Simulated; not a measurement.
**C2H8N2: a spread of methods and bases**

Aim: run C2H8N2 under a spread of inputs, and see what each costs and gives.

The runs use an electronic-structure code, Gaussian basis; the settings change from run to run.

**1. The molecule**

The geometry comes from an earlier relaxation with PBE0-D4 in a triple-zeta def2 set; it is a stationary point, not always the lowest conformer.

SMILES `CC(N)N`, 12 atoms, charge 0, spin multiplicity 1.

Atoms are counted from 1 here; the program's logs count them from 0.

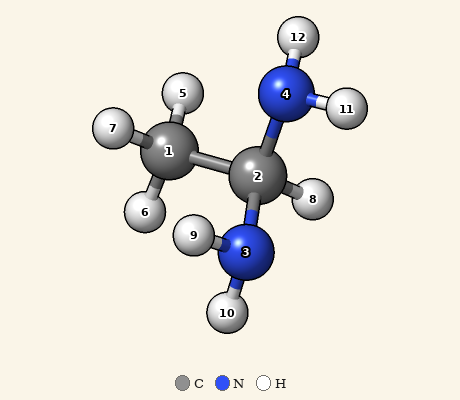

The geometry (carbon grey, nitrogen blue, hydrogen white); atoms are numbered from 1 in the order of the file.

**2. PBE0-DH/cc-pVDZ**

Set apart from the defaults: relativity set to none.

Contents of in.yaml:

```yaml
crystal:
  periodic: [false, false, false]
  atoms:
    - {symbol: C, position_ang: [-0.592177, 0.993157, -0.451670]}
    - {symbol: C, position_ang: [-0.132717, -0.268652, 0.262932]}
    - {symbol: N, position_ang: [1.026313, -0.098198, 1.118115]}
    - {symbol: N, position_ang: [0.238225, -1.261501, -0.726079]}
    - {symbol: H, position_ang: [-1.476960, 0.806112, -1.068272]}
    - {symbol: H, position_ang: [-0.848375, 1.771427, 0.270948]}
    - {symbol: H, position_ang: [0.205626, 1.362060, -1.101671]}
    - {symbol: H, position_ang: [-0.949729, -0.605209, 0.923798]}
    - {symbol: H, position_ang: [1.798816, 0.256415, 0.563725]}
    - {symbol: H, position_ang: [0.833982, 0.572320, 1.851800]}
    - {symbol: H, position_ang: [0.507525, -2.119941, -0.261319]}
    - {symbol: H, position_ang: [-0.533430, -1.463391, -1.348409]}
basis:
  gaussian: {orbitals: cc-pVDZ}
hamiltonian: {xc: {name: PBE0-DH}, pseudopotentials: {relativity: none}}
```

Launch:

```sh
> dft run in.yaml --threads 2 --pin off --events-out ev --progress --plain --max-ram 4352MiB
```

What it wrote:

```text
Functional definition: PBE0-DH
  name "PBE0-DH"
  cite "Brémond & Adamo, J. Chem. Phys. 135, 024106 (2011) doi:10.1063/1.3604569"
  cite "Perdew, Burke & Ernzerhof, Phys. Rev. Lett. 77, 3865 (1996) doi:10.1103/PhysRevLett.77.3865"
  parameter a = 1/2
  parameter c = 1/8
  exchange = (1 - a)*pbe_x + a*exact_x
  correlation = (1 - c)*pbe_c + c*(mp2_os + mp2_ss)
879 factors; integrals over basis functions are off by at most 1.1e-3 eV
mean field evaluation 1: about -5169.7285 eV, gradient 5.0e1 eV
mean field evaluation 2: about -5170.2930 eV, gradient 5.0e1 eV
mean field evaluation 4: about -5175.6545 eV, gradient 2.9e0 eV
mean field evaluation 8: about -5175.6866 eV, gradient 1.7e-1 eV
mean field evaluation 16: about -5175.6867 eV, gradient 1.4e-5 eV
mean field -5175.68667655 eV, -190.2029771568 hartree, gradient 4.6e-6 eV, S^2 0.000000; 0 other end points of the search recorded, 0 dependent functions left out
4 core orbitals not correlated: weight in the atoms' cores, before any rotation towards them, 1.000 or more for the frozen orbitals, at most 0.000 for the correlated occupied ones
reference -5175.68669322 eV, -190.2029777695 hartree; 13, 13 occupied and 79, 79 virtual orbitals, 879 factors
second order -21.20810217 eV of doubles, -0.00000000 eV of singles
Total energy: -5178.33770599 eV, -190.3004006919 hartree
```

Wall time 2.6 s (2 threads of Intel Xeon Platinum 8259CL at 2.50GHz, shared host).

**3. r2SCAN0/def2-SVPD**

Set apart from the defaults: D4 dispersion, relativity set to scalar, high accuracy.

in.yaml, as its differences from that of step 2:

```diff
@@ -16,3 +16,5 @@
 basis:
-  gaussian: {orbitals: cc-pVDZ}
-hamiltonian: {xc: {name: PBE0-DH}, pseudopotentials: {relativity: none}}
+  gaussian: {orbitals: def2-SVPD}
+hamiltonian: {xc: {name: r2SCAN0}, dispersion: d4, pseudopotentials: {relativity: scalar}}
+accuracy: high
+output: {forces: true}
```

Launched as before.

What it wrote:

```text
Functional definition: r2SCAN0
  name "r2SCAN0"
  cite "Bursch, Neugebauer, Ehlert & Grimme, J. Chem. Phys. 156, 134105 (2022) doi:10.1063/5.0086040"
  cite "Furness, Kaplan, Ning, Perdew & Sun, J. Phys. Chem. Lett. 11, 8208 (2020) doi:10.1021/acs.jpclett.0c02405"
  cite "Furness, Kaplan, Ning, Perdew & Sun, J. Phys. Chem. Lett. 11, 9248 (2020) doi:10.1021/acs.jpclett.0c03077"
  parent r2scan
  parameter a = 0.25
  parameter k0 = 0.174
  parameter k1 = 0.065
  parameter a1 = 4.9479
  exchange = (1 - a)*r2scan_x(k0 = k0, k1 = k1, a1 = a1) + a*exact_x
  correlation = r2scan_c
3010 factors; integrals over basis functions are off by at most 3.1e-9 eV
mean field evaluation 1: about -5171.8184 eV, gradient 6.0e1 eV
mean field evaluation 2: about -5168.4839 eV, gradient 7.1e1 eV
mean field evaluation 4: about -5179.5144 eV, gradient 2.1e0 eV
mean field evaluation 8: about -5179.6939 eV, gradient 2.5e-1 eV
mean field evaluation 16: about -5179.6941 eV, gradient 6.6e-5 eV
mean field -5179.69405331 eV, -190.3502455363 hartree, gradient 5.1e-8 eV, S^2 0.000000; 0 other end points of the search recorded, 0 dependent functions left out
the calculation of the forces begins
reference -5179.69405409 eV, -190.3502455649 hartree; 17, 17 occupied and 127, 127 virtual orbitals, 3010 factors
Total energy: -5179.74633038 eV, -190.3521666833 hartree
Relativity: scalar
Atom 0 at    -0.592177     0.993157    -0.451670 Å, force     0.038551    -0.038550     0.055549 eV/Å
Atom 1 at    -0.132717    -0.268652     0.262932 Å, force     0.157409    -0.012810    -0.074096 eV/Å
Atom 2 at     1.026313    -0.098198     1.118115 Å, force    -0.104286     0.107357    -0.062909 eV/Å
Atom 3 at     0.238225    -1.261501    -0.726079 Å, force    -0.125463     0.001266     0.103968 eV/Å
Atom 4 at    -1.476960     0.806112    -1.068272 Å, force    -0.053554    -0.031812    -0.036366 eV/Å
Atom 5 at    -0.848375     1.771427     0.270948 Å, force    -0.021315     0.052316     0.051983 eV/Å
Atom 6 at     0.205626     1.362060    -1.101671 Å, force     0.055901     0.016506    -0.041736 eV/Å
Atom 7 at    -0.949729    -0.605209     0.923798 Å, force    -0.038027    -0.042291     0.025701 eV/Å
Atom 8 at     1.798816     0.256415     0.563725 Å, force    -0.015290    -0.030732     0.047991 eV/Å
Atom 9 at     0.833982     0.572320     1.851800 Å, force     0.048985    -0.033951    -0.015379 eV/Å
Atom 10 at     0.507525    -2.119941    -0.261319 Å, force    -0.001003     0.031862    -0.056902 eV/Å
Atom 11 at    -0.533430    -1.463391    -1.348409 Å, force     0.058091    -0.019161     0.002196 eV/Å
Dipole moment:    -0.258084     0.129975     0.020824 e Å
```

Wall time 17 s (2 threads of Intel Xeon Platinum 8259CL at 2.50GHz, shared host); peak memory 0.73 GiB.

Largest force 0.174 eV/Å, dipole 1.39 D.

**4. r2SCAN/ANO-RCC-VTZP**

Options: D3(BJ) dispersion.

in.yaml, as its differences from that of step 3:

```diff
@@ -16,5 +16,3 @@
 basis:
-  gaussian: {orbitals: def2-SVPD}
-hamiltonian: {xc: {name: r2SCAN0}, dispersion: d4, pseudopotentials: {relativity: scalar}}
-accuracy: high
-output: {forces: true}
+  gaussian: {orbitals: ANO-RCC-VTZP}
+hamiltonian: {xc: {name: r2SCAN}, dispersion: d3bj}
```

Same command.

What it wrote (excerpt; [...] marks lines left out):

```text
Warning: the engine holds no damping parameters fitted to this dispersion correction and functional, so the run takes those fitted to r2scan beside the three-body term, which d3bj leaves out (hamiltonian.dispersion, under Limitations)
Functional definition: r2SCAN
  name "r2SCAN"
  cite "Furness, Kaplan, Ning, Perdew & Sun, J. Phys. Chem. Lett. 11, 8208 (2020) doi:10.1021/acs.jpclett.0c02405"
  cite "Furness, Kaplan, Ning, Perdew & Sun, J. Phys. Chem. Lett. 11, 9248 (2020) doi:10.1021/acs.jpclett.0c03077"
  parent r2scan
[...]
1368 factors; their error is unknown
[...]
mean field -5186.22586653 eV, -190.5902852447 hartree, gradient 4.9e-5 eV, S^2 0.000000; 0 other end points of the search recorded, 0 dependent functions left out
reference -5186.22589239 eV, -190.5902861953 hartree; 17, 17 occupied and 215, 215 virtual orbitals, 1368 factors
Total energy: -5186.28262748 eV, -190.5923711712 hartree
Relativity: scalar
```

Wall time 9 s (2 threads of Intel Xeon Platinum 8259CL at 2.50GHz, shared host); peak memory 0.37 GiB.

**5. BLYP/def2-SVPD**

Options: charge -1, multiplicity 2, density fitting with cc-pVTZ-jkfit, a point charge of -1.00 e beside it, high accuracy, the search for lower states set to off.

in.yaml, as its differences from that of step 4:

```diff
@@ -16,3 +16,8 @@
 basis:
-  gaussian: {orbitals: ANO-RCC-VTZP}
-hamiltonian: {xc: {name: r2SCAN}, dispersion: d3bj}
+  gaussian: {orbitals: def2-SVPD, fitting: {mean_field: cc-pVTZ-jkfit}, point_charges: [{charge: -1.00, position_ang: [4.863, 0.730, 0.106]}]}
+total_charge: -1
+magnetization: {spin_polarized: true, initial_magnetization: 1}
+hamiltonian: {xc: {name: BLYP}}
+accuracy: high
+scf: {lower_state_search: off}
+output: {forces: true}
```

Same command.

What it wrote (excerpt; [...] marks lines left out):

```text
Functional definition: BLYP
  name "BLYP"
  cite "Becke, Phys. Rev. A 38, 3098 (1988) doi:10.1103/PhysRevA.38.3098"
  cite "Lee, Yang & Parr, Phys. Rev. B 37, 785 (1988) doi:10.1103/PhysRevB.37.785"
[...]
556 factors; integrals over basis functions are off by at most 1.1e-1 eV
[...]
mean field -5174.54218221 eV, -190.1609177654 hartree, gradient 3.2e-8 eV, S^2 0.750401; 0 other end points of the search recorded, 0 dependent functions left out
[...]
reference -5174.54223742 eV, -190.1609197946 hartree; 18, 17 occupied and 126, 127 virtual orbitals, 556 factors
Total energy: -5174.54223742 eV, -190.1609197946 hartree
Atom 0 at    -0.592177     0.993157    -0.451670 Å, force     0.003852     0.045170    -0.096908 eV/Å
Atom 1 at    -0.132717    -0.268652     0.262932 Å, force     0.001508     0.070999     0.061201 eV/Å
[...]
Atom 4 at    -1.476960     0.806112    -1.068272 Å, force    -0.591656    -0.130965    -0.359676 eV/Å
Atom 5 at    -0.848375     1.771427     0.270948 Å, force    -0.206141     0.505765     0.495447 eV/Å
Atom 6 at     0.205626     1.362060    -1.101671 Å, force     0.384598     0.150990    -0.321375 eV/Å
Atom 7 at    -0.949729    -0.605209     0.923798 Å, force    -0.468895    -0.145698     0.270210 eV/Å
Atom 8 at     1.798816     0.256415     0.563725 Å, force     0.683020     0.132570    -0.176475 eV/Å
Atom 9 at     0.833982     0.572320     1.851800 Å, force    -0.194430     0.555054     0.583986 eV/Å
Atom 10 at     0.507525    -2.119941    -0.261319 Å, force     0.194276    -0.729733     0.374608 eV/Å
Atom 11 at    -0.533430    -1.463391    -1.348409 Å, force    -0.865434    -0.228942    -0.614731 eV/Å
Dipole moment:     1.133242     0.020525     0.136101 e Å
Checks for a lower state left out: stability, starts, cluster_reference, orbital_swaps, neighbouring_geometries, increment
```

Wall time 6 s (2 threads of Intel Xeon Platinum 8259CL at 2.50GHz, shared host).

Largest force 1.086 eV/Å, ⟨S²⟩ 0.750.

**6. BLYP/cc-pVDZ**

in.yaml, as its differences from that of step 5:

```diff
@@ -16,8 +16,4 @@
 basis:
-  gaussian: {orbitals: def2-SVPD, fitting: {mean_field: cc-pVTZ-jkfit}, point_charges: [{charge: -1.00, position_ang: [4.863, 0.730, 0.106]}]}
-total_charge: -1
-magnetization: {spin_polarized: true, initial_magnetization: 1}
+  gaussian: {orbitals: cc-pVDZ}
 hamiltonian: {xc: {name: BLYP}}
-accuracy: high
-scf: {lower_state_search: off}
 output: {forces: true}
```

The command is unchanged.

What it wrote (excerpt; [...] marks lines left out):

```text
Functional definition: BLYP
  name "BLYP"
  cite "Becke, Phys. Rev. A 38, 3098 (1988) doi:10.1103/PhysRevA.38.3098"
  cite "Lee, Yang & Parr, Phys. Rev. B 37, 785 (1988) doi:10.1103/PhysRevB.37.785"
[...]
1220 factors; their error is unknown
[...]
mean field -5181.74451420 eV, -190.4255985843 hartree, gradient 9.5e-6 eV, S^2 0.000000; 0 other end points of the search recorded, 0 dependent functions left out
[...]
reference -5181.74481032 eV, -190.4256094663 hartree; 17, 17 occupied and 79, 79 virtual orbitals, 1220 factors
Total energy: -5181.74481032 eV, -190.4256094663 hartree
Atom 0 at    -0.592177     0.993157    -0.451670 Å, force    -0.038370     0.047391    -0.023701 eV/Å
Atom 1 at    -0.132717    -0.268652     0.262932 Å, force    -0.143586    -0.022348     0.014296 eV/Å
Atom 2 at     1.026313    -0.098198     1.118115 Å, force     0.210994    -0.798685     0.404562 eV/Å
Atom 3 at     0.238225    -1.261501    -0.726079 Å, force     0.690256     0.308222    -0.501086 eV/Å
Atom 4 at    -1.476960     0.806112    -1.068272 Å, force    -0.481429    -0.045950    -0.338462 eV/Å
Atom 5 at    -0.848375     1.771427     0.270948 Å, force    -0.149225     0.415926     0.349943 eV/Å
Atom 6 at     0.205626     1.362060    -1.101671 Å, force     0.390180     0.202007    -0.355020 eV/Å
Atom 7 at    -0.949729    -0.605209     0.923798 Å, force    -0.468144    -0.118422     0.420995 eV/Å
Atom 8 at     1.798816     0.256415     0.563725 Å, force     0.535026     0.326117    -0.376985 eV/Å
Atom 9 at     0.833982     0.572320     1.851800 Å, force    -0.104757     0.527283     0.500332 eV/Å
Atom 10 at     0.507525    -2.119941    -0.261319 Å, force     0.116798    -0.629949     0.314246 eV/Å
Atom 11 at    -0.533430    -1.463391    -1.348409 Å, force    -0.557743    -0.211590    -0.409121 eV/Å
Dipole moment:    -0.185113     0.073925     0.024455 e Å
```

Run time: 1.7 s. Hardware: 2 threads of Intel Xeon Platinum 8259CL at 2.50GHz, shared host.

Largest force 0.920 eV/Å, dipole 0.96 D.

(Continued in part 2 of 2.)
